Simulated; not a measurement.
# CHB (triplet): PBE, r2SCAN, PBE0, B3LYP, wB97M-V, HSE06 over vertical spin and charge gaps, cc-pVTZ, part 2 of 3

Gaussian basis; cc-pVTZ, all electrons in the functionals.

### 13 PBE0, charge 0, singlet

Input file in.yaml:

```yaml
crystal:
  periodic: [false, false, false]
  atoms:
    - {symbol: B, position_ang: [0.000000, 0.000000, 0.090069]}
    - {symbol: C, position_ang: [0.000000, 0.000000, -1.358850]}
    - {symbol: H, position_ang: [0.000000, 0.000000, 1.268781]}
basis:
  gaussian: {orbitals: cc-pVTZ}
magnetization: {spin_polarized: true, initial_magnetization: 0}
hamiltonian: {xc: {name: PBE0}}
output: {forces: true, orbitals: {seedname: orbitals}}
```

On the command line:

```sh
> dft run in.yaml --threads 1 --pin off --events-out ev --progress --plain --max-ram 2816MiB --backend cpu
```

Log, cut to the lines that bear on the results:

```text
Functional definition: PBE0
  name "PBE0"
  cite "Adamo & Barone, J. Chem. Phys. 110, 6158 (1999) doi:10.1063/1.478522"
  cite "Perdew, Burke & Ernzerhof, Phys. Rev. Lett. 77, 3865 (1996) doi:10.1103/PhysRevLett.77.3865"
  parent pbe
[...]
445 factors; their error is unknown
[...]
mean field -1721.03040274 eV, -63.2467007444 hartree, gradient 1.6e-5 eV, S^2 1.005335; 6 other end points of the search recorded, 0 dependent functions left out
[...]
reference -1721.03042467 eV, -63.2467015503 hartree; 6, 6 occupied and 68, 68 virtual orbitals, 445 factors
Total energy: -1721.03042467 eV, -63.2467015503 hartree
Atom 0 at     0.000000     0.000000     0.090069 Å, force     0.000000    -0.000000     0.187194 eV/Å
Atom 1 at     0.000000     0.000000    -1.358850 Å, force    -0.000000    -0.000000    -0.156831 eV/Å
Atom 2 at     0.000000     0.000000     1.268781 Å, force     0.000000     0.000000    -0.030363 eV/Å
Dipole moment:     0.000000     0.000000     0.603440 e Å
```

It took 2.4 s on 1 thread of AMD EPYC 7R13, shared host.

From the report: ⟨S²⟩ of the determinant 1.005 (pure singlet: 0.00). The determinant is far from a pure spin state, so its energy mixes those of several spin states (harmless only where they are near-degenerate, as at dissociation).

From charge 0, triplet: +28.6 kJ/mol.

### 14 PBE0, charge 0, quintet

Changes to in.yaml since step 13:

```diff
@@ -8,4 +8,4 @@
   gaussian: {orbitals: cc-pVTZ}
-magnetization: {spin_polarized: true, initial_magnetization: 0}
+magnetization: {spin_polarized: true, initial_magnetization: 4}
 hamiltonian: {xc: {name: PBE0}}
-output: {forces: true, orbitals: {seedname: orbitals}}
+output: {orbitals: {seedname: orbitals}}
```

Same command.

Log, cut to the lines that bear on the results:

```text
Functional definition: PBE0
  name "PBE0"
  cite "Adamo & Barone, J. Chem. Phys. 110, 6158 (1999) doi:10.1063/1.478522"
  cite "Perdew, Burke & Ernzerhof, Phys. Rev. Lett. 77, 3865 (1996) doi:10.1103/PhysRevLett.77.3865"
  parent pbe
[...]
445 factors; their error is unknown
[...]
mean field -1717.61859326 eV, -63.1213190585 hartree, gradient 2.3e-5 eV, S^2 6.006499; 0 other end points of the search recorded, 0 dependent functions left out
reference -1717.61862131 eV, -63.1213200893 hartree; 8, 4 occupied and 66, 70 virtual orbitals, 445 factors
Total energy: -1717.61862131 eV, -63.1213200893 hartree
```

Wall time 0.63 s (1 thread of AMD EPYC 7R13, shared host).

From the report: ⟨S²⟩ of the determinant 6.006 (pure quintet: 6.00).

From charge 0, triplet: +357.8 kJ/mol.

Orbitals, density, ELF and potential are computed afterwards from the orbital file.

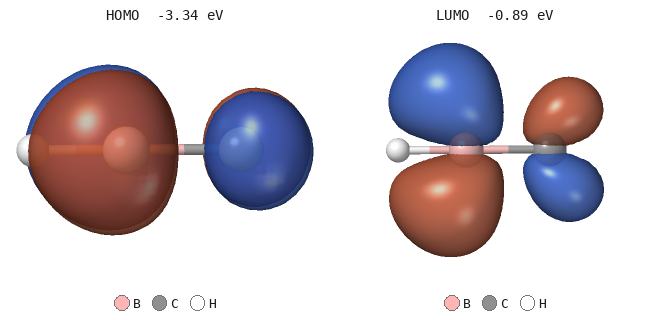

PBE0/cc-pVTZ orbitals (alpha spin) near the gap, drawn at the value that encloses 70 % of each; the two colours are the two signs.

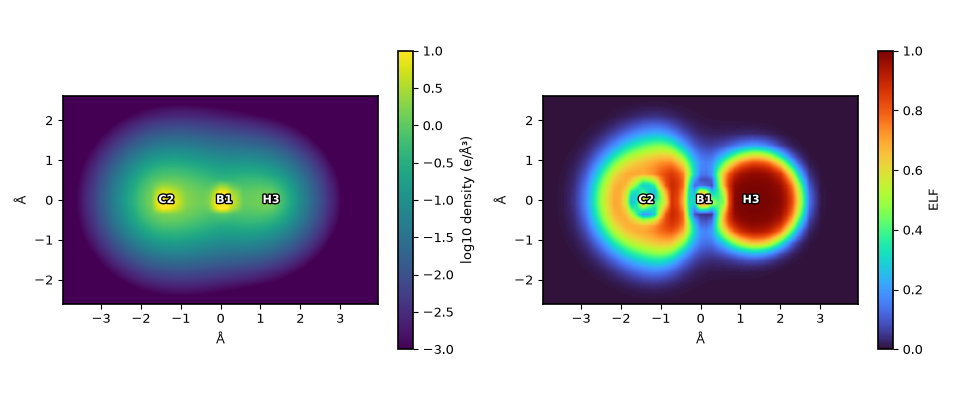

Density (left) and ELF (right) in a plane through or near 3 of the atoms.

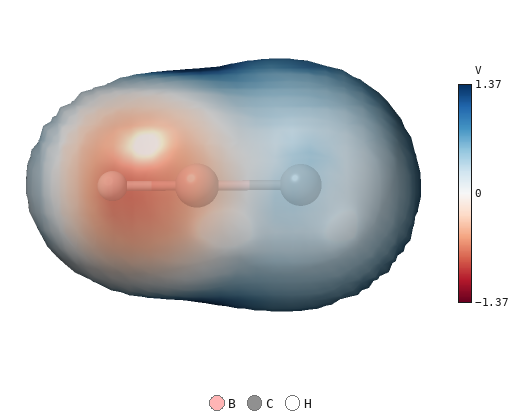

The potential that a unit positive charge feels on the 0.002 e/bohr³ surface, from -0.74 to 1.37 V.

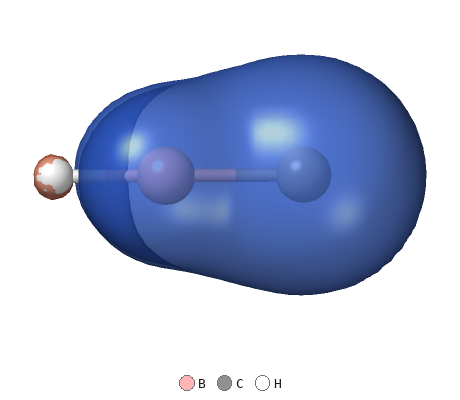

Spin density at ±0.06 e/Å³ (alpha excess blue, beta excess red).

### 15 PBE0, charge 1, doublet

Changes to in.yaml since step 14:

```diff
@@ -8,3 +8,4 @@
   gaussian: {orbitals: cc-pVTZ}
-magnetization: {spin_polarized: true, initial_magnetization: 4}
+total_charge: 1
+magnetization: {spin_polarized: true, initial_magnetization: 1}
 hamiltonian: {xc: {name: PBE0}}
```

Launched as before.

Log, cut to the lines that bear on the results:

```text
Functional definition: PBE0
  name "PBE0"
  cite "Adamo & Barone, J. Chem. Phys. 110, 6158 (1999) doi:10.1063/1.478522"
  cite "Perdew, Burke & Ernzerhof, Phys. Rev. Lett. 77, 3865 (1996) doi:10.1103/PhysRevLett.77.3865"
  parent pbe
[...]
445 factors; their error is unknown
[...]
mean field -1710.80900920 eV, -62.8710714600 hartree, gradient 2.6e-5 eV, S^2 1.616082; 8 other end points of the search recorded, 0 dependent functions left out
reference -1710.80903088 eV, -62.8710722569 hartree; 6, 5 occupied and 68, 69 virtual orbitals, 445 factors
Total energy: -1710.80903088 eV, -62.8710722569 hartree
```

Run time: 3.7 s. Hardware: 1 thread of AMD EPYC 7R13, shared host.

From the report: ⟨S²⟩ of the determinant 1.616 (pure doublet: 0.75). The determinant is far from a pure spin state, so its energy mixes those of several spin states (harmless only where they are near-degenerate, as at dissociation).

From charge 0, triplet: +1014.8 kJ/mol.

### 16 PBE0, charge 1, quartet

Changes to in.yaml since step 15:

```diff
@@ -9,3 +9,3 @@
 total_charge: 1
-magnetization: {spin_polarized: true, initial_magnetization: 1}
+magnetization: {spin_polarized: true, initial_magnetization: 3}
 hamiltonian: {xc: {name: PBE0}}
```

Same command.

Log, cut to the lines that bear on the results:

```text
Functional definition: PBE0
  name "PBE0"
  cite "Adamo & Barone, J. Chem. Phys. 110, 6158 (1999) doi:10.1063/1.478522"
  cite "Perdew, Burke & Ernzerhof, Phys. Rev. Lett. 77, 3865 (1996) doi:10.1103/PhysRevLett.77.3865"
  parent pbe
[...]
445 factors; their error is unknown
[...]
mean field -1711.58076069 eV, -62.8994328043 hartree, gradient 1.9e-5 eV, S^2 3.751411; 0 other end points of the search recorded, 0 dependent functions left out
reference -1711.58078409 eV, -62.8994336640 hartree; 7, 4 occupied and 67, 70 virtual orbitals, 445 factors
Total energy: -1711.58078409 eV, -62.8994336640 hartree
```

Run time: 0.61 s. Hardware: 1 thread of AMD EPYC 7R13, shared host.

From the report: ⟨S²⟩ of the determinant 3.751 (pure quartet: 3.75).

From charge 0, triplet: +940.4 kJ/mol.

The fields below are evaluated on a grid from the run's orbitals.

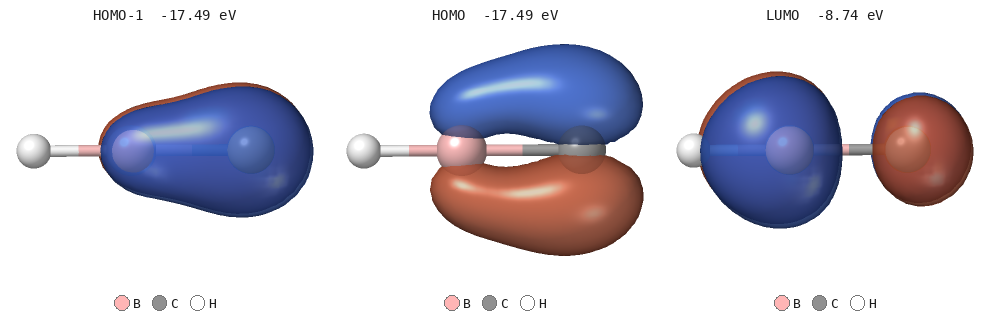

PBE0/cc-pVTZ orbitals (alpha spin) near the gap, drawn at the value that encloses 70 % of each; the two colours are the two signs.

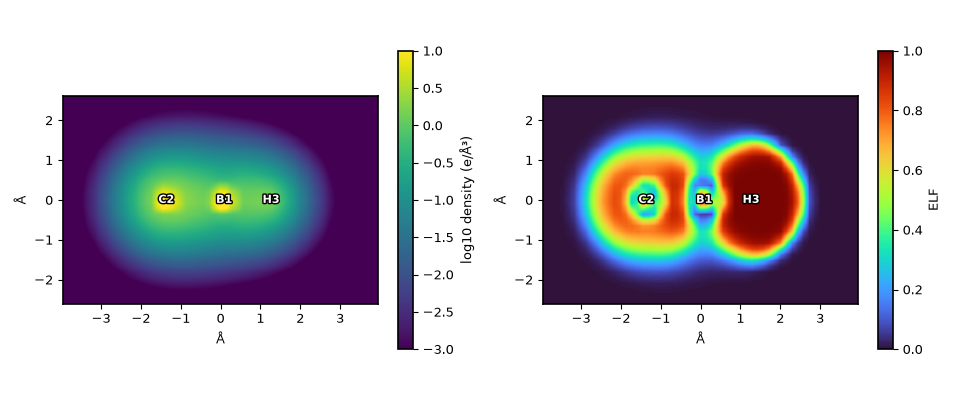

Density (left) and ELF (right) in a plane through or near 3 of the atoms.

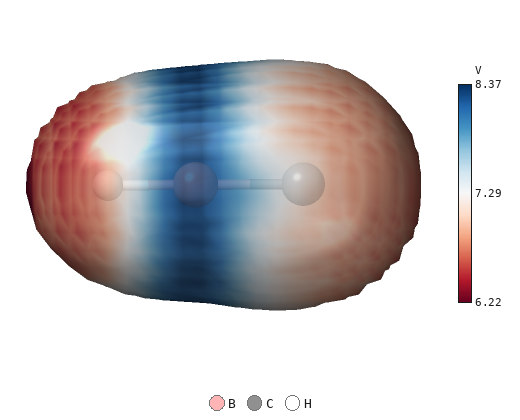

The potential that a unit positive charge feels on the 0.002 e/bohr³ surface, from 6.22 to 8.37 V.

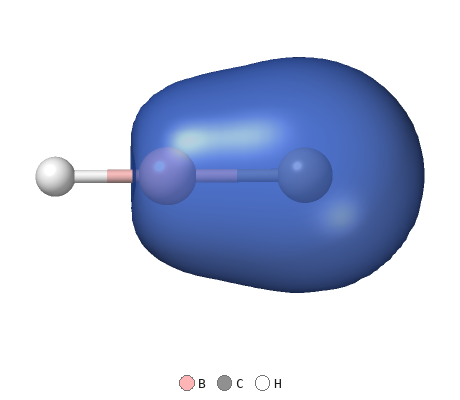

Spin density at ±0.06 e/Å³ (alpha excess blue, beta excess red).

### 17 B3LYP, charge 0, triplet

Input file in.yaml:

```yaml
crystal:
  periodic: [false, false, false]
  atoms:
    - {symbol: B, position_ang: [0.000000, 0.000000, 0.090069]}
    - {symbol: C, position_ang: [0.000000, 0.000000, -1.358850]}
    - {symbol: H, position_ang: [0.000000, 0.000000, 1.268781]}
basis:
  gaussian: {orbitals: cc-pVTZ}
magnetization: {spin_polarized: true, initial_magnetization: 2}
hamiltonian: {xc: {name: B3LYP}}
```

Launched as before.

Log, cut to the lines that bear on the results:

```text
Functional definition: B3LYP
  name "B3LYP"
  cite "Stephens, Devlin, Chabalowski & Frisch, J. Phys. Chem. 98, 11623 (1994) doi:10.1021/j100096a001"
  cite "Becke, Phys. Rev. A 38, 3098 (1988) doi:10.1103/PhysRevA.38.3098"
  cite "Lee, Yang & Parr, Phys. Rev. B 37, 785 (1988) doi:10.1103/PhysRevB.37.785"
  cite "Vosko, Wilk & Nusair, Can. J. Phys. 58, 1200 (1980) doi:10.1139/p80-159"
[...]
436 factors; their error is unknown
[...]
mean field -1723.95962846 eV, -63.3543478041 hartree, gradient 1.3e-5 eV, S^2 2.004503; 1 other end points of the search recorded, 0 dependent functions left out
reference -1723.95981021 eV, -63.3543544832 hartree; 7, 5 occupied and 67, 69 virtual orbitals, 436 factors
Total energy: -1723.95981021 eV, -63.3543544832 hartree
```

Run time: 1.1 s. Hardware: 1 thread of AMD EPYC 7R13, shared host.

From the report: ⟨S²⟩ of the determinant 2.005 (pure triplet: 2.00).

### 18 B3LYP, charge 0, singlet

Changes to in.yaml since step 17:

```diff
@@ -8,3 +8,3 @@
   gaussian: {orbitals: cc-pVTZ}
-magnetization: {spin_polarized: true, initial_magnetization: 2}
+magnetization: {spin_polarized: true, initial_magnetization: 0}
 hamiltonian: {xc: {name: B3LYP}}
```

The command is unchanged.

Log, cut to the lines that bear on the results:

```text
Functional definition: B3LYP
  name "B3LYP"
  cite "Stephens, Devlin, Chabalowski & Frisch, J. Phys. Chem. 98, 11623 (1994) doi:10.1021/j100096a001"
  cite "Becke, Phys. Rev. A 38, 3098 (1988) doi:10.1103/PhysRevA.38.3098"
  cite "Lee, Yang & Parr, Phys. Rev. B 37, 785 (1988) doi:10.1103/PhysRevB.37.785"
  cite "Vosko, Wilk & Nusair, Can. J. Phys. 58, 1200 (1980) doi:10.1139/p80-159"
[...]
436 factors; their error is unknown
[...]
mean field -1723.72144767 eV, -63.3455948216 hartree, gradient 2.7e-5 eV, S^2 1.003789; 5 other end points of the search recorded, 0 dependent functions left out
reference -1723.72162912 eV, -63.3456014897 hartree; 6, 6 occupied and 68, 68 virtual orbitals, 436 factors
Total energy: -1723.72162912 eV, -63.3456014897 hartree
```

Run time: 2.6 s. Hardware: 1 thread of AMD EPYC 7R13, shared host.

From the report: ⟨S²⟩ of the determinant 1.004 (pure singlet: 0.00). The determinant is far from a pure spin state, so its energy mixes those of several spin states (harmless only where they are near-degenerate, as at dissociation).

From charge 0, triplet: +23.0 kJ/mol.

### 19 B3LYP, charge 0, quintet

Changes to in.yaml since step 18:

```diff
@@ -8,3 +8,3 @@
   gaussian: {orbitals: cc-pVTZ}
-magnetization: {spin_polarized: true, initial_magnetization: 0}
+magnetization: {spin_polarized: true, initial_magnetization: 4}
 hamiltonian: {xc: {name: B3LYP}}
```

Launched as before.

Log, cut to the lines that bear on the results:

```text
Functional definition: B3LYP
  name "B3LYP"
  cite "Stephens, Devlin, Chabalowski & Frisch, J. Phys. Chem. 98, 11623 (1994) doi:10.1021/j100096a001"
  cite "Becke, Phys. Rev. A 38, 3098 (1988) doi:10.1103/PhysRevA.38.3098"
  cite "Lee, Yang & Parr, Phys. Rev. B 37, 785 (1988) doi:10.1103/PhysRevB.37.785"
  cite "Vosko, Wilk & Nusair, Can. J. Phys. 58, 1200 (1980) doi:10.1139/p80-159"
[...]
436 factors; their error is unknown
[...]
mean field -1719.92554234 eV, -63.2060978738 hartree, gradient 1.6e-5 eV, S^2 6.005030; 0 other end points of the search recorded, 0 dependent functions left out
reference -1719.92575215 eV, -63.2061055838 hartree; 8, 4 occupied and 66, 70 virtual orbitals, 436 factors
Total energy: -1719.92575215 eV, -63.2061055838 hartree
```

Wall time 0.64 s (1 thread of AMD EPYC 7R13, shared host).

From the report: ⟨S²⟩ of the determinant 6.005 (pure quintet: 6.00).

From charge 0, triplet: +389.2 kJ/mol.

### 20 B3LYP, charge 1, doublet

Changes to in.yaml since step 19:

```diff
@@ -8,3 +8,4 @@
   gaussian: {orbitals: cc-pVTZ}
-magnetization: {spin_polarized: true, initial_magnetization: 4}
+total_charge: 1
+magnetization: {spin_polarized: true, initial_magnetization: 1}
 hamiltonian: {xc: {name: B3LYP}}
```

The command is unchanged.

Log, cut to the lines that bear on the results:

```text
Functional definition: B3LYP
  name "B3LYP"
  cite "Stephens, Devlin, Chabalowski & Frisch, J. Phys. Chem. 98, 11623 (1994) doi:10.1021/j100096a001"
  cite "Becke, Phys. Rev. A 38, 3098 (1988) doi:10.1103/PhysRevA.38.3098"
  cite "Lee, Yang & Parr, Phys. Rev. B 37, 785 (1988) doi:10.1103/PhysRevB.37.785"
  cite "Vosko, Wilk & Nusair, Can. J. Phys. 58, 1200 (1980) doi:10.1139/p80-159"
[...]
436 factors; their error is unknown
[...]
mean field -1713.38513375 eV, -62.9657422910 hartree, gradient 1.7e-5 eV, S^2 1.580708; 7 other end points of the search recorded, 0 dependent functions left out
reference -1713.38531094 eV, -62.9657488029 hartree; 6, 5 occupied and 68, 69 virtual orbitals, 436 factors
Total energy: -1713.38531094 eV, -62.9657488029 hartree
```

Run time: 2.4 s. Hardware: 1 thread of AMD EPYC 7R13, shared host.

From the report: ⟨S²⟩ of the determinant 1.581 (pure doublet: 0.75). The determinant is far from a pure spin state, so its energy mixes those of several spin states (harmless only where they are near-degenerate, as at dissociation).

From charge 0, triplet: +1020.3 kJ/mol.

### 21 B3LYP, charge 1, quartet

Changes to in.yaml since step 20:

```diff
@@ -9,3 +9,3 @@
 total_charge: 1
-magnetization: {spin_polarized: true, initial_magnetization: 1}
+magnetization: {spin_polarized: true, initial_magnetization: 3}
 hamiltonian: {xc: {name: B3LYP}}
```

Launched as before.

Log, cut to the lines that bear on the results:

```text
Functional definition: B3LYP
  name "B3LYP"
  cite "Stephens, Devlin, Chabalowski & Frisch, J. Phys. Chem. 98, 11623 (1994) doi:10.1021/j100096a001"
  cite "Becke, Phys. Rev. A 38, 3098 (1988) doi:10.1103/PhysRevA.38.3098"
  cite "Lee, Yang & Parr, Phys. Rev. B 37, 785 (1988) doi:10.1103/PhysRevB.37.785"
  cite "Vosko, Wilk & Nusair, Can. J. Phys. 58, 1200 (1980) doi:10.1139/p80-159"
[...]
436 factors; their error is unknown
[...]
mean field -1713.96290756 eV, -62.9869750869 hartree, gradient 2.9e-5 eV, S^2 3.751265; 0 other end points of the search recorded, 0 dependent functions left out
reference -1713.96308399 eV, -62.9869815706 hartree; 7, 4 occupied and 67, 70 virtual orbitals, 436 factors
Total energy: -1713.96308399 eV, -62.9869815706 hartree
```

Run time: 0.62 s. Hardware: 1 thread of AMD EPYC 7R13, shared host.

From the report: ⟨S²⟩ of the determinant 3.751 (pure quartet: 3.75).

From charge 0, triplet: +964.5 kJ/mol.

(Continued in part 3 of 3.)
